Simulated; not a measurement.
**Run report: LaGd₃Cl₄O₄, molecular dynamics (part 1 of 5)**

The run: molecular dynamics of LaGd₃Cl₄O₄ (disordered cell, 12 atoms in the cell). Method and program: DFT PBE, scalar-relativistic, plane waves, PAW, spin-polarised.

The structure derives from a Materials Project entry. It belongs to a series of runs on one base structure; here: melt, thermostat set to 2805 K. Figures and captions count atoms from 1; the log counts them from 0 in places.

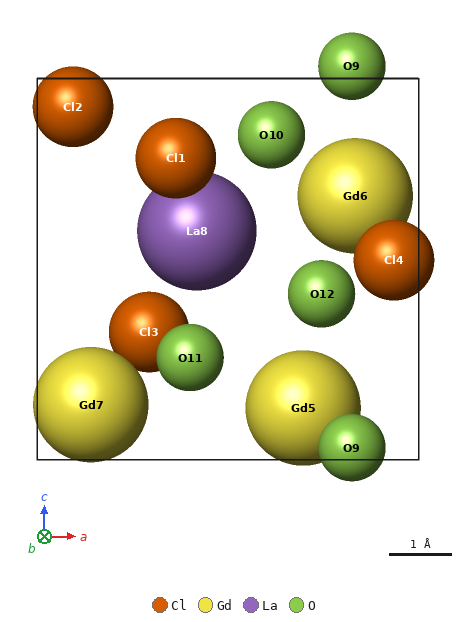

The starting structure (spheres-only view of the cell of the calculation, along the b axis; atoms are numbered from 1 in the order of the input). An atom can appear more than once, as a periodic image.

**Input**
```yaml
crystal:
  lattice:
    - [6.2008984317, 0.0, 0.0]
    - [0.0, 6.2008984317, 0.0]
    - [0.0, 0.0, 6.2008984317]
  atoms:
    - { symbol: Cl, position: [0.3635269993, 0.1416781793, 0.7912648553] }
    - { symbol: Cl, position: [0.0938141475, 0.6536857594, -0.0739623468] }
    - { symbol: Cl, position: [0.293385873, 0.8942192911, 0.3353165711] }
    - { symbol: Cl, position: [0.9352964032, 0.3245966729, 0.5236695998] }
    - { symbol: Gd, position: [0.6971630075, 0.5347215466, 0.1361449489], spin: 7.467 }
    - { symbol: Gd, position: [0.8337524081, 0.9280876091, 0.6924656237], spin: 7.467 }
    - { symbol: Gd, position: [0.1404354562, 0.2211326335, 0.1448746516], spin: 7.467 }
    - { symbol: La, position: [0.4185409628, 0.5571740995, 0.6009096974] }
    - { symbol: O, position: [0.8251017262, 0.2115503123, 0.0321908192] }
    - { symbol: O, position: [0.6141613255, 0.7203011062, 0.8524398615] }
    - { symbol: O, position: [0.4006829054, 0.4198935088, 0.2685256045] }
    - { symbol: O, position: [0.7454258525, 0.7315991465, 0.4354439973] }
basis:
  ecutwfc: 420
kpoints:
  mp_grid: { grid: [1, 1, 1] }
hamiltonian:
  xc: pbe
scf:
  occupations: { method: gaussian, width: 0.1 }
  lower_state_search: "off"
  convergence: { dr2_threshold: 1.0e-06 }
output:
  forces: true
  stress: true
  eigenvalues: true
  populations: true
magnetization:
  spin_polarized: true
md:
  timestep: 2.0
  n_steps: 240
  ensemble: nvt_langevin
  friction: 0.04
  temperature: 2805
  initial_velocities: maxwell_boltzmann
  seed: 854843
```

Hardware: 8 threads of AMD EPYC (Zen 3), 32 GiB of memory available, shared host.

Launched with:
```bash
dft run input.yaml --threads 8 --pin off --max-ram 14336MiB --backend cpu --events-out ev --progress --plain --runs-dir out
```

**What the program printed**
```
Warning: md: disabling space-group detection — thermal motion breaks the input geometry's symmetry, so no spatial operation reduces the k-mesh or symmetrises the density; time reversal is kept, so that k and −k are solved as one point where they differ and the mesh holds both, and exact exchange and, on two spinor components, a DFT+U term hold to it where the run has them: on two components no moment then forms, and a state that bears one, which a typed moment (crystal.atoms[].spin; refused beside efield: under a hybrid functional) reaches, can lie lower, under hf by electronvolts; crystal.symmetry.detect: false (a key that needs symmetry detection or time reversal refuses this as the deck is read) with time_reversal: false beside it drops time reversal too
Warning: scf.convergence.dr2_threshold = 1e-6 eV is looser than this run's default, which is 1e-7 eV or tighter. The error in the forces grows as the threshold's square root, so leave the key out unless less accurate forces are enough
Warning: output.stress: scf.convergence.dr2_threshold = 1e-6 eV is looser than the 1.2e-9 eV advised for a printed stress (1e-10 eV for each atom of the cell: 12). What an SCF threshold leaves in a stress goes as its square root, and in the free energy as the threshold itself, and one threshold admits the most on a small cell: of the crystals measured, under no hybrid functional and no lock of the moments, on runs that ended without the residual-converged pass, on stresses that held no estimate of that error, the worst erred by over 100 MPa in a component at 1e-7 eV an atom and by under 5 at 1e-10. Set scf.convergence.dr2_threshold to 1.2e-9 eV or tighter. The threshold is an SCF's pass mark: one that does not reach it within its budget of iterations ends unconverged, or closes short of it on a stop that the run arms, and scf.convergence.dr2_threshold's page says what that costs each kind of run
Gd: projections on atomic orbitals take those of the free atom [Kr 4d10] 4f7 5s2 5p6 5d1 6s2, of charge +0.00 (hamiltonian.pseudopotentials.projection_atoms); the dataset's partial waves leave at most 2.5e-4 of an orbital's norm unspanned inside its sphere
La: projections on atomic orbitals take those of the free atom [Kr 4d10] 4f0 5s2 5p6 5d1 6s2, of charge +0.00 (hamiltonian.pseudopotentials.projection_atoms); the dataset's partial waves leave at most 1.9e-5 of an orbital's norm unspanned inside its sphere
Engine: dft, x86_64-unknown-linux-gnu
Pseudopotentials: kind: paw
Pseudopotential: Cl, paw, valence charge 7, recommended cutoff 420 eV (normal), Cl.paw
Pseudopotential: Gd, paw, valence charge 18, recommended cutoff 420 eV (normal), Gd.paw
Pseudopotential: La, paw, valence charge 11, recommended cutoff 420 eV (normal), La.paw
Pseudopotential: O, paw, valence charge 6, recommended cutoff 420 eV (normal), O.paw
Functional definition: PBE
  parameter kappa = 0.804
  parameter beta = 0.06672455060314922
  exchange = pbe_x(kappa = kappa, mu = beta*pi^2/3)
  correlation = pbe_c(beta = beta)
Crystal: 12 atoms, lattice volume = 238.432 Å³
Basis set: ecut = 420 eV, 4697 PW (Γ), exchange–correlation on 90×90×90 points (8 copies of the dense FFT grid, shifted against one another)
Bands: 84, of which v1, the nominal top of the filled ones, is band 59 counted from 1 (58 counted from 0)
Symmetry: 1 space group operations
k-points: 1
Non-local potential: Cl, projectors of the file, l = 0: 2, l = 1: 2, l = 2: 2
Non-local potential: Gd, projectors of the file, l = 0: 3, l = 1: 2, l = 2: 2, l = 3: 3
Non-local potential: La, projectors of the file, l = 0: 3, l = 1: 2, l = 2: 2, l = 3: 3
Non-local potential: O, projectors of the file, l = 0: 2, l = 1: 2, l = 2: 1
PAW form: soft (Blöchl's): semilocal exchange-correlation on the pseudo side does not see the compensation charge
PAW one-centre angular grid: Cl, 110 points (default); XC on 64 Gauss nodes
PAW one-centre angular grid: Gd, 590 points (default); XC on 64 Gauss nodes
PAW one-centre angular grid: La, 590 points (default); XC on 64 Gauss nodes
PAW one-centre angular grid: O, 110 points (default); XC on 64 Gauss nodes
Initial density: superposition of atomic densities (chi_scale 0.1, normalization cell, long waves kept (reshape's long-wave potential 0.02 eV rms))
Starting moments: Σ|m| = 22.401 μB on 3 of 12 sites
Initial wavefunctions: pseudopotential atomic-orbital guess
Functional: x = pbe(κ = 0.804, μ = 0.2195149727645171), c = pbe(β = 0.06672455060314922)
SCF iter   1: F=—  HF=-40876.001781 eV  |F-HF|=—  |Δ(HF+E_count)|=         —  Δρ=4.56e-1 (↑1.82e-1 ↓4.56e-1)  dr2=1.27e3  dr2_m=5.53e1  M=5.313 μB ∫|m|=5.486 μB  β_m=0.03  ethr=3.10e-3  ⟨swp⟩=6.5  Hψ=641  notcnv=0
Mixer restart at iter 1: flushing history
preconditioner: auto → Kerker (q_TF=auto, 2.423 Å⁻¹)  [metal: Δε(μ)=0.060 eV  Ē_g=10.599 eV  σ=0.100 eV  W_gap=0.33  n_scr=56 (ndim 8)  ℏωp=25.1 eV  f_vac=0.006  D(μ)=21.06/eV (n_scr^D=250)]
spin=Collinear: Kerker preconditioning applied to the charge; magnetization (m = ρ↑ − ρ↓) channel mixes plain (no charge-response kernel on spin).
SCF iter   2: F=—  HF=-40854.042232 eV  |F-HF|=—  |Δ(HF+E_count)|=    2.20e1  Δρ=1.54e-1 (↑1.54e-1 ↓1.11e-1)  dr2=8.91e1  dr2_m=2.92e1  M=18.987 μB ∫|m|=19.063 μB  β_m=0.10  ethr=3.10e-3  ⟨swp⟩=3.0  Hψ=339  notcnv=0  defer=24
Mixer restart at iter 2: flushing history
SCF iter   3: F=—  HF=-40852.922018 eV  |F-HF|=—  |Δ(HF+E_count)|=    1.12e0  Δρ=1.58e-1 (↑1.34e-1 ↓1.58e-1)  dr2=1.37e1  dr2_m=4.51e1  M=20.999 μB ∫|m|=21.290 μB  β_m=0.24  ethr=3.10e-3  ⟨swp⟩=4.0  Hψ=347  notcnv=0  defer=15
Mixer restart at iter 3: flushing history
SCF iter   4: F=—  HF=-40852.150063 eV  |F-HF|=—  |Δ(HF+E_count)|=   7.72e-1  Δρ=1.24e-1 (↑1.04e-1 ↓1.24e-1)  dr2=1.23e1  dr2_m=2.72e1  M=20.999 μB ∫|m|=21.160 μB  β_m=0.40  ethr=3.10e-3  ⟨swp⟩=2.0  Hψ=257  notcnv=0  defer=15
Mixer restart at iter 4: flushing history
SCF iter   5: F=—  HF=-40850.423937 eV  |F-HF|=—  |Δ(HF+E_count)|=    1.73e0  Δρ=7.97e-2 (↑6.55e-2 ↓7.97e-2)  dr2=1.02e1  dr2_m=1.06e1  M=21.000 μB ∫|m|=21.063 μB  β_m=0.68  ethr=3.10e-3  ⟨swp⟩=2.0  Hψ=306  notcnv=0  defer=15
Mixer restart at iter 5: flushing history
SCF iter   6: F=—  HF=-40848.776851 eV  |F-HF|=—  |Δ(HF+E_count)|=    1.65e0  Δρ=3.56e-2 (↑2.82e-2 ↓3.56e-2)  dr2=7.49e0  dr2_m=1.53e0  M=21.000 μB ∫|m|=21.021 μB  β_m=1.00  ethr=3.10e-3  ⟨swp⟩=2.0  Hψ=299  notcnv=0  defer=18
SCF iter   7: F=—  HF=-40849.878106 eV  |F-HF|=—  |Δ(HF+E_count)|=    1.10e0  Δρ=1.28e-2 (↑8.02e-3 ↓1.28e-2)  dr2=1.15e0  dr2_m=1.07e-1  M=21.000 μB ∫|m|=21.049 μB  β_m=0.30  ethr=3.10e-3  ⟨swp⟩=4.5  Hψ=494  notcnv=0  defer=20
Mixer restart at iter 7: flushing history
spin-set hold released at iteration 7 (site moments contracting): the magnetisation degrees of freedom join the quasi-Newton model from the next iteration; the mixer history was flushed
SCF iter   8: F=—  HF=-40853.143197 eV  |F-HF|=—  |Δ(HF+E_count)|=    3.27e0  Δρ=9.13e-3 (↑6.34e-3 ↓9.13e-3)  dr2=8.20e-1  dr2_m=4.92e-2  M=21.000 μB ∫|m|=21.047 μB  β_m=0.65  ethr=9.86e-4  ⟨swp⟩=2.0  Hψ=246  notcnv=0  defer=20
SCF iter   9: F=—  HF=-40856.170655 eV  |F-HF|=—  |Δ(HF+E_count)|=    3.03e0  Δρ=4.26e-3 (↑4.26e-3 ↓3.31e-3)  dr2=2.61e-1  dr2_m=2.95e-3  M=21.000 μB ∫|m|=21.067 μB  β_m=0.63  ethr=7.01e-4  ⟨swp⟩=4.0  Hψ=326  notcnv=0  defer=20
SCF iter  10: F=—  HF=-40856.139788 eV  |F-HF|=—  |Δ(HF+E_count)|=   3.09e-2  Δρ=2.15e-3 (↑2.15e-3 ↓2.06e-3)  dr2=1.32e-1  dr2_m=4.20e-4  M=21.000 μB ∫|m|=21.057 μB  β_m=0.79  ethr=2.23e-4  ⟨swp⟩=2.5  Hψ=322  notcnv=0  defer=20
SCF iter  11: F=—  HF=-40856.128219 eV  |F-HF|=—  |Δ(HF+E_count)|=   1.16e-2  Δρ=1.55e-3 (↑1.41e-3 ↓1.55e-3)  dr2=6.69e-2  dr2_m=1.21e-4  M=21.000 μB ∫|m|=21.064 μB  β_m=0.90  ethr=1.13e-4  ⟨swp⟩=2.5  Hψ=252  notcnv=0  defer=20
SCF iter  12: F=—  HF=-40856.124189 eV  |F-HF|=—  |Δ(HF+E_count)|=   4.03e-3  Δρ=1.65e-3 (↑1.65e-3 ↓1.59e-3)  dr2=2.25e-2  dr2_m=1.25e-4  M=21.000 μB ∫|m|=21.064 μB  β_m=0.71  ethr=5.72e-5  ⟨swp⟩=2.0  Hψ=268  notcnv=0  defer=20
SCF iter  13: F=—  HF=-40856.119775 eV  |F-HF|=—  |Δ(HF+E_count)|=   4.41e-3  Δρ=2.71e-4 (↑2.17e-4 ↓2.71e-4)  dr2=1.39e-3  dr2_m=1.41e-5  M=21.000 μB ∫|m|=21.065 μB  β_m=0.82  ethr=1.92e-5  ⟨swp⟩=2.0  Hψ=278  notcnv=0  defer=20
SCF iter  14: F=—  HF=-40856.119886 eV  |F-HF|=—  |Δ(HF+E_count)|=   1.12e-4  Δρ=1.87e-4 (↑1.87e-4 ↓1.83e-4)  dr2=5.50e-4  dr2_m=3.57e-6  M=21.000 μB ∫|m|=21.064 μB  β_m=0.69  ethr=1.19e-6  ⟨swp⟩=2.0  Hψ=267  notcnv=0  defer=20
SCF iter  15: F=—  HF=-40856.119787 eV  |F-HF|=—  |Δ(HF+E_count)|=   9.94e-5  Δρ=9.62e-5 (↑8.67e-5 ↓9.62e-5)  dr2=2.05e-4  dr2_m=4.30e-7  M=21.000 μB ∫|m|=21.065 μB  β_m=0.84  ethr=4.70e-7  ⟨swp⟩=2.0  Hψ=288  notcnv=0  defer=20
SCF iter  16: F=—  HF=-40856.119801 eV  |F-HF|=—  |Δ(HF+E_count)|=   1.44e-5  Δρ=4.38e-5 (↑3.98e-5 ↓4.38e-5)  dr2=4.06e-5  dr2_m=4.48e-7  M=21.000 μB ∫|m|=21.065 μB  β_m=0.83  ethr=1.75e-7  ⟨swp⟩=2.0  Hψ=217  notcnv=0  defer=20
SCF iter  17: F=—  HF=-40856.119802 eV  |F-HF|=—  |Δ(HF+E_count)|=   2.95e-7  Δρ=2.99e-5 (↑2.99e-5 ↓2.92e-5)  dr2=1.23e-5  dr2_m=1.97e-7  M=21.000 μB ∫|m|=21.065 μB  β_m=0.76  ethr=3.47e-8  ⟨swp⟩=2.0  Hψ=261  notcnv=0  defer=20
SCF iter  18: F=—  HF=-40856.119800 eV  |F-HF|=—  |Δ(HF+E_count)|=   2.04e-6  Δρ=1.56e-5 (↑1.41e-5 ↓1.56e-5)  dr2=4.02e-6  dr2_m=1.03e-7  M=21.000 μB ∫|m|=21.065 μB  β_m=0.85  ethr=1.06e-8  ⟨swp⟩=2.0  Hψ=261  notcnv=0  defer=20
SCF iter  19: F=—  HF=-40856.119800 eV  |F-HF|=—  |Δ(HF+E_count)|=   1.27e-7  Δρ=8.83e-6 (↑8.83e-6 ↓8.78e-6)  dr2=1.06e-6  dr2_m=2.55e-9  M=21.000 μB ∫|m|=21.065 μB  β_m=0.80  ethr=3.44e-9  ⟨swp⟩=2.0  Hψ=265  notcnv=0  defer=20
SCF iter  20: F=-40856.119799 eV  HF=-40856.119800 eV  |F-HF|=1.92e-7  |Δ(HF+E_count)|=   1.03e-7  Δρ=4.83e-6 (↑4.09e-6 ↓4.83e-6)  dr2=3.94e-7  dr2_m=1.42e-9  M=21.000 μB ∫|m|=21.065 μB  ethr=8.55e-10  ⟨swp⟩=15.0  Hψ=979  notcnv=0
SCF 1 converged in 20 iterations: F = -40856.119799 eV  dr2 = 3.94e-7
  greatest PAW one-centre occupation: 0.999 electrons in one spin orbital (limit 2), on the Gd atom at site 4 (counted from 0), in its partial waves of l = 0
md step     0: t =     0.00 fs  T =  2571.3 K  F+E_penalty+E_count = -40856.11979945 eV  E_kin = 3.988317 eV  P_inst = 10.2235 GPa  (20 SCF iters)
Initial density: handed on by an earlier stage of this run
Starting moments: Σ|m| = 22.401 μB on 3 of 12 sites; this step starts from the density that it was given
Initial wavefunctions: those handed on with the density
iter 1 solved again at ethr=1.42e-5 eV; its pass at ethr=3.10e-3 eV (dr2=1.66e-2 eV) is discarded
SCF iter   1: F=—  HF=-40856.044563 eV  |F-HF|=—  |Δ(HF+E_count)|=         —  Δρ=5.15e-3 (↑4.41e-3 ↓5.15e-3)  dr2=1.73e-2  dr2_m=4.50e-2  M=21.000 μB ∫|m|=21.065 μB  β_m=0.30  ethr=1.42e-5  ⟨swp⟩=2.5  Hψ=770  notcnv=0
preconditioner: auto → Resta (q_TF=auto, 2.423 Å⁻¹)  ε∞=5.6  [insulator: Δε(μ)=2.646 eV  Ē_g=11.667 eV  σ=0.100 eV  W_gap=1.00  n_scr=56 (ndim 8)  ℏωp=25.1 eV  f_vac=0.053  D(μ)=0.00/eV (n_scr^D=0)  ε∞_Penn≈5.6]
spin=Collinear: Resta preconditioning applied to the charge; magnetization (m = ρ↑ − ρ↓) channel mixes plain (no charge-response kernel on spin).
SCF iter   2: F=—  HF=-40856.050480 eV  |F-HF|=—  |Δ(HF+E_count)|=   5.92e-3  Δρ=3.70e-3 (↑3.19e-3 ↓3.70e-3)  dr2=8.20e-3  dr2_m=2.35e-2  M=21.000 μB ∫|m|=21.065 μB  β_m=0.65  ethr=1.42e-5  ⟨swp⟩=2.5  Hψ=218  notcnv=0
SCF iter   3: F=—  HF=-40856.058729 eV  |F-HF|=—  |Δ(HF+E_count)|=   8.25e-3  Δρ=6.38e-4 (↑6.38e-4 ↓6.19e-4)  dr2=3.19e-3  dr2_m=9.90e-5  M=21.000 μB ∫|m|=21.065 μB  β_m=0.55  ethr=7.01e-6  ⟨swp⟩=2.0  Hψ=299  notcnv=0
SCF iter   4: F=—  HF=-40856.058078 eV  |F-HF|=—  |Δ(HF+E_count)|=   6.52e-4  Δρ=1.29e-4 (↑1.04e-4 ↓1.29e-4)  dr2=1.40e-4  dr2_m=5.17e-6  M=21.000 μB ∫|m|=21.065 μB  β_m=0.74  ethr=2.73e-6  ⟨swp⟩=2.0  Hψ=267  notcnv=0
SCF iter   5: F=—  HF=-40856.058105 eV  |F-HF|=—  |Δ(HF+E_count)|=   2.71e-5  Δρ=1.05e-4 (↑9.26e-5 ↓1.05e-4)  dr2=8.67e-5  dr2_m=4.57e-7  M=21.000 μB ∫|m|=21.065 μB  β_m=0.63  ethr=1.20e-7  ⟨swp⟩=2.0  Hψ=285  notcnv=0
SCF iter   6: F=—  HF=-40856.058089 eV  |F-HF|=—  |Δ(HF+E_count)|=   1.57e-5  Δρ=2.34e-5 (↑2.24e-5 ↓2.34e-5)  dr2=6.51e-6  dr2_m=9.25e-8  M=21.000 μB ∫|m|=21.065 μB  β_m=0.75  ethr=7.41e-8  ⟨swp⟩=2.0  Hψ=273  notcnv=0
SCF iter   7: F=—  HF=-40856.058091 eV  |F-HF|=—  |Δ(HF+E_count)|=   2.16e-6  Δρ=1.07e-5 (↑1.00e-5 ↓1.07e-5)  dr2=1.24e-6  dr2_m=2.14e-8  M=21.000 μB ∫|m|=21.065 μB  β_m=0.86  ethr=5.56e-9  ⟨swp⟩=2.0  Hψ=277  notcnv=0
SCF iter   8: F=-40856.058091 eV  HF=-40856.058092 eV  |F-HF|=7.06e-7  |Δ(HF+E_count)|=   7.61e-7  Δρ=9.98e-6 (↑9.98e-6 ↓9.83e-6)  dr2=8.33e-7  dr2_m=2.35e-9  M=21.000 μB ∫|m|=21.065 μB  ethr=8.55e-10  ⟨swp⟩=8.0  Hψ=800  notcnv=0
SCF 2 converged in 8 iterations: F = -40856.058091 eV  dr2 = 8.33e-7
[... from here on the iterations of each SCF are left out, up to the last one ...]
md step     1: t =     2.00 fs  T =  2539.7 K  F+E_penalty+E_count = -40856.05809113 eV  E_kin = 3.939390 eV  P_inst = 10.1814 GPa  (8 SCF iters)
[... from here on the SCF iterations and repeated set-up lines of each step are left out, up to the last step ...]
SCF 3 converged in 8 iterations: F = -40855.921278 eV  dr2 = 6.56e-7
md step     2: t =     4.00 fs  T =  2704.8 K  F+E_penalty+E_count = -40855.92127779 eV  E_kin = 4.195520 eV  P_inst = 10.4074 GPa  (8 SCF iters)
SCF 4 converged in 8 iterations: F = -40855.713234 eV  dr2 = 7.29e-7
md step     3: t =     6.00 fs  T =  2483.7 K  F+E_penalty+E_count = -40855.71323440 eV  E_kin = 3.852566 eV  P_inst = 10.4741 GPa  (8 SCF iters)
SCF 5 converged in 8 iterations: F = -40855.452394 eV  dr2 = 8.58e-7
md step     4: t =     8.00 fs  T =  2320.9 K  F+E_penalty+E_count = -40855.45239447 eV  E_kin = 3.599956 eV  P_inst = 10.7053 GPa  (8 SCF iters)
SCF 6 converged in 8 iterations: F = -40855.128224 eV  dr2 = 7.40e-7
md step     5: t =    10.00 fs  T =  2721.1 K  F+E_penalty+E_count = -40855.12822395 eV  E_kin = 4.220763 eV  P_inst = 11.3892 GPa  (8 SCF iters)
SCF 7 converged in 8 iterations: F = -40854.779726 eV  dr2 = 6.00e-7
md step     6: t =    12.00 fs  T =  2183.7 K  F+E_penalty+E_count = -40854.77972594 eV  E_kin = 3.387174 eV  P_inst = 11.3903 GPa  (8 SCF iters)
SCF 8 converged in 8 iterations: F = -40854.482233 eV  dr2 = 4.35e-7
md step     7: t =    14.00 fs  T =  2036.2 K  F+E_penalty+E_count = -40854.48223349 eV  E_kin = 3.158429 eV  P_inst = 11.5072 GPa  (8 SCF iters)
SCF 9 converged in 8 iterations: F = -40854.275309 eV  dr2 = 5.94e-7
```

Time and hardware: the PBE dynamics run behind this (12 atoms in its input) took 5 min of wall time on 8 threads of AMD EPYC 7R43 (Zen 3). The machine was shared, and the program was a development build.
